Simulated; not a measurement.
# CH₂F₂: geometry relaxation

The run: geometry relaxation of CH₂F₂. Method and program: RKS PBE0-D4/def2-TZVP.

Figures and captions count atoms from 1; the log counts them from 0 in places.

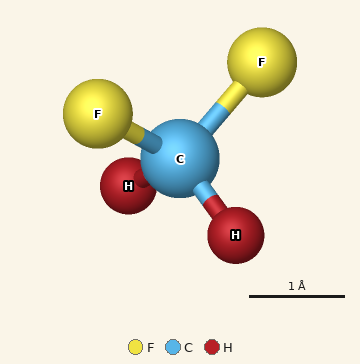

Fig. 1: The input geometry (ball-and-stick view, seen at a tilt).

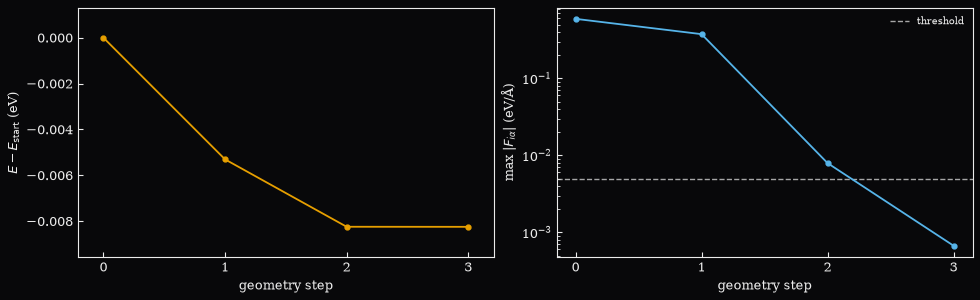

Fig. 2: Progress of the relaxation, step by step (the first geometry is step 0 here and step 1 in the log). The energy falls by 0.008 eV in 3 geometry steps. Largest force component: 0.59 eV/Å at the start, 0.00067 eV/Å at the end. The atom that moves furthest after the best rigid fit is C2 (0.014 Å). Largest moves by element: C 0.014 Å, F 0.006 Å, H 0.005 Å. Distances before and after: F1–C2 1.371 → 1.351 Å, C2–F3 1.343 → 1.351 Å. (Atoms are counted from 1 in the order of the input.)

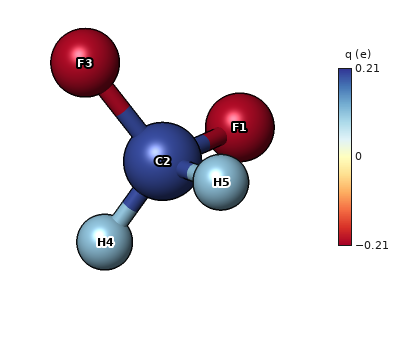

Fig. 3: Mulliken charges, as the colour of each atom (ball-and-stick view, seen at a tilt; atoms are numbered from 1 in the order of the input; Mulliken charges depend strongly on the basis). By element: F −0.20, C +0.19 and H +0.10 e.

The input that produced these results follows, with the program's output.

Input
```yaml
crystal:
  periodic: [false, false, false]
  atoms:
    - {symbol: F, position_ang: [0.034060, 0.981847, -0.129701]}
    - {symbol: C, position_ang: [0.108608, 0.027603, 0.852440]}
    - {symbol: F, position_ang: [-1.104057, -0.080688, 1.418998]}
    - {symbol: H, position_ang: [0.379324, -0.920419, 0.383217]}
    - {symbol: H, position_ang: [0.829011, 0.373237, 1.596206]}
basis:
  gaussian: {orbitals: def2-TZVP}
hamiltonian: {xc: pbe0, dispersion: d4}
relax: {f_tol: 0.005, max_steps: 200}
```

Run as:
```bash
dft run in.yaml --threads 4 --pin off --events-out ev --progress --plain --max-ram 9574MiB
```

Output
```
Functional definition: PBE0
  name "PBE0"
  cite "Adamo & Barone, J. Chem. Phys. 110, 6158 (1999) doi:10.1063/1.478522"
  cite "Perdew, Burke & Ernzerhof, Phys. Rev. Lett. 77, 3865 (1996) doi:10.1103/PhysRevLett.77.3865"
  parent pbe
  parameter a = 0.25
  parameter kappa = 0.804
  parameter beta = 0.06672455060314922
  exchange = (1 - a)*pbe_x(kappa = kappa, mu = beta*pi^2/3) + a*exact_x
  correlation = pbe_c(beta = beta)
580 factors; their error is unknown
mean field evaluation 1: about -6498.3966 eV, gradient 2.8e1 eV
mean field evaluation 2: about -6498.2181 eV, gradient 3.2e1 eV
mean field evaluation 4: about -6499.5316 eV, gradient 1.2e0 eV
mean field evaluation 8: about -6499.5512 eV, gradient 3.3e-1 eV
mean field -6499.55131348 eV, -238.8541052163 hartree, gradient 6.7e-5 eV, S^2 0.000000; 0 other end points of the search recorded, 0 dependent functions left out
the calculation of the forces begins
reference -6499.55132970 eV, -238.8541058123 hartree; 13, 13 occupied and 92, 92 virtual orbitals, 580 factors
relax step   1: F+E_penalty+E_count = -6499.58093241 eV  Δ(F+E_penalty+E_count) = +0.000e0 eV  max|allowed force component| = 5.922e-1 eV/Å  Δτ_max = 0.0000 Å  (23 SCF iters, accepted)
these checks for a lower state are left out or cut short: starts, cluster_reference, orbital_swaps, neighbouring_geometries, increment
580 factors; their error is unknown
mean field evaluation 16: about -6499.5378 eV, gradient 8.5e-1 eV
mean field -6499.55661246 eV, -238.8542999501 hartree, gradient 1.8e-5 eV, S^2 0.000000; 0 other end points of the search recorded, 0 dependent functions left out
the calculation of the forces begins
reference -6499.55662871 eV, -238.8543005475 hartree; 13, 13 occupied and 92, 92 virtual orbitals, 580 factors
relax step   2: F+E_penalty+E_count = -6499.58623369 eV  Δ(F+E_penalty+E_count) = -5.301e-3 eV  max|allowed force component| = 3.747e-1 eV/Å  Δτ_max = 0.0062 Å  (30 SCF iters, accepted)
these checks for a lower state are left out or cut short: starts, cluster_reference, orbital_swaps, neighbouring_geometries, increment
580 factors; their error is unknown
mean field -6499.55954640 eV, -238.8544077703 hartree, gradient 1.9e-5 eV, S^2 0.000000; 0 other end points of the search recorded, 0 dependent functions left out
the calculation of the forces begins
reference -6499.55956269 eV, -238.8544083691 hartree; 13, 13 occupied and 92, 92 virtual orbitals, 580 factors
relax step   3: F+E_penalty+E_count = -6499.58917277 eV  Δ(F+E_penalty+E_count) = -2.939e-3 eV  max|allowed force component| = 7.922e-3 eV/Å  Δτ_max = 0.0085 Å  (28 SCF iters, accepted)
these checks for a lower state are left out or cut short: starts, cluster_reference, orbital_swaps, neighbouring_geometries, increment
580 factors; their error is unknown
mean field evaluation 32: about -6499.5594 eV, gradient 3.2e-1 eV
mean field -6499.55955004 eV, -238.8544079044 hartree, gradient 1.8e-5 eV, S^2 0.000000; 0 other end points of the search recorded, 0 dependent functions left out
the calculation of the forces begins
reference -6499.55956634 eV, -238.8544085031 hartree; 13, 13 occupied and 92, 92 virtual orbitals, 580 factors
relax step   4: F+E_penalty+E_count = -6499.58917612 eV  Δ(F+E_penalty+E_count) = -3.345e-6 eV  max|allowed force component| = 6.697e-4 eV/Å  Δτ_max = 0.0002 Å  (29 SCF iters, accepted)
580 factors; their error is unknown
mean field -6499.55955004 eV, -238.8544079044 hartree, gradient 1.8e-5 eV, S^2 0.000000; 1 other end points of the search recorded, 0 dependent functions left out
the calculation of the forces begins
reference -6499.55956634 eV, -238.8544085031 hartree; 13, 13 occupied and 92, 92 virtual orbitals, 580 factors
Total energy: -6499.58919241 eV, -238.8554972413 hartree
Atom 0 at     0.034508     0.976436    -0.126921 Å, force     0.000233    -0.000476     0.000484 eV/Å
Atom 1 at     0.109928     0.037966     0.842547 Å, force     0.000150    -0.000169    -0.000034 eV/Å
Atom 2 at    -1.105117    -0.082986     1.421612 Å, force     0.000616    -0.000048    -0.000135 eV/Å
Atom 3 at     0.379232    -0.918656     0.386271 Å, force    -0.000370     0.000670     0.000172 eV/Å
Atom 4 at     0.828394     0.368819     1.597651 Å, force    -0.000629     0.000022    -0.000487 eV/Å
Dipole moment:     0.316540    -0.200530     0.095764 e Å
```

Trajectory as extended XYZ (Å, eV, eV/Å), 4 frames, from step=1 to step=4
```
5
Properties=species:S:1:pos:R:3:forces:R:3 step=1 energy=-6499.58093
F     0.0341    0.9818   -0.1297    0.0609  -0.4014   0.3631
C     0.1086    0.0276    0.8524    0.0448   0.5922  -0.5855
F    -1.1041   -0.0807    1.4190   -0.1323  -0.0839   0.1234
H     0.3793   -0.9204    0.3832    0.0041  -0.0480   0.0324
H     0.8290    0.3732    1.5962    0.0224  -0.0589   0.0666
5
Properties=species:S:1:pos:R:3:forces:R:3 step=2 energy=-6499.58623
F     0.0353    0.9792   -0.1296    0.0147  -0.2334   0.2366
C     0.1078    0.0327    0.8489    0.0918   0.3224  -0.3747
F    -1.1044   -0.0826    1.4207   -0.1054  -0.0315   0.0750
H     0.3792   -0.9184    0.3846   -0.0023  -0.0334   0.0224
H     0.8291    0.3708    1.5966    0.0012  -0.0242   0.0407
5
Properties=species:S:1:pos:R:3:forces:R:3 step=3 energy=-6499.58917
F     0.0345    0.9764   -0.1271   -0.0013  -0.0015   0.0045
C     0.1098    0.0381    0.8426    0.0079  -0.0057  -0.0010
F    -1.1053   -0.0830    1.4217    0.0039   0.0018  -0.0020
H     0.3793   -0.9187    0.3862   -0.0031   0.0065   0.0041
H     0.8286    0.3688    1.5978   -0.0074  -0.0012  -0.0055
5
Properties=species:S:1:pos:R:3:forces:R:3 step=4 energy=-6499.58918
F     0.0345    0.9764   -0.1269    0.0002  -0.0005   0.0005
C     0.1099    0.0380    0.8425    0.0001  -0.0002   0.0000
F    -1.1051   -0.0830    1.4216    0.0006   0.0000  -0.0001
H     0.3792   -0.9187    0.3863   -0.0004   0.0007   0.0002
H     0.8284    0.3688    1.5977   -0.0006   0.0000  -0.0005
```

Summary

- outcome: converged
- total energy: −6499.5892 eV
- mean-field energy: −6499.5596 eV
- dispersion energy: −0.0296 eV
- SCF solution under orbital rotations: stable
- largest force (length of the vector) at the end: 0.001 eV/Å
- dipole moment: 1.86 D
- hardware: 4 threads of Intel Xeon, 31 GiB of memory available, shared host
- wall time: 2 s (CPU time 6.3 s)
- peak memory: 0.42 GiB
